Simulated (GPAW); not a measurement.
# MgSe: near-edge structure at the Mg K edge

MgSe, cubic, space group F4̄3m (No. 216), a = 5.938 Å. The absorbing Mg atom has four Se at 2.57 Å as nearest neighbours. GPAW gave the spectrum, with LDA and dipole transitions into the empty bands. One of the 8 atoms of the repeated cell carries a full core hole. The lines are broadened by a Gaussian of 0.9 eV full width that widens to 3.5 eV at 25 eV.

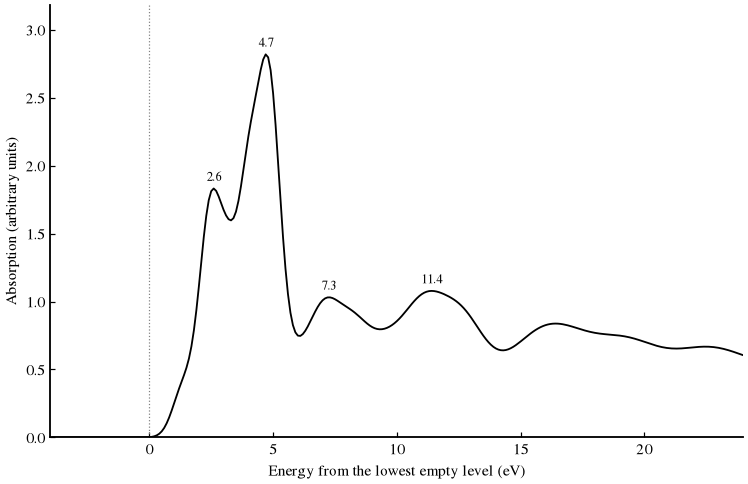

Since the electron starts in a 1s level, only empty states of p character at the Mg atom show. The curve peaks 4.7 eV above the lowest empty level, with others at 2.6 eV, 7.3 eV, 11.4 eV and 16.4 eV (65 %, 37 %, 38 % and 30 % of its height). Half of the greatest height is reached at 2.2 eV. Only 5.9 Å part a hole from its images, so a larger cell could change the shape somewhat. This is not the usual form of MgSe, which has the space group Fm3̄m.

Values given without a source come from calculations.

Measured cost of the runs behind these results (GPAW, LDA, MgSe, cutoff 430 eV), all on 4 MPI ranks of AMD EPYC 9R14 (Zen 4), shared host:

| run | atoms | k-mesh | spectrum's k-mesh | empty bands | core hole | wall time |
| --- | --- | --- | --- | --- | --- | --- |
| SCF | 2 | 7×7×7 | – | – | – | 3.4 s |
| core-level spectrum | 8 | 3×3×3 | 4×4×4 | 127 | FCH | 22 s |
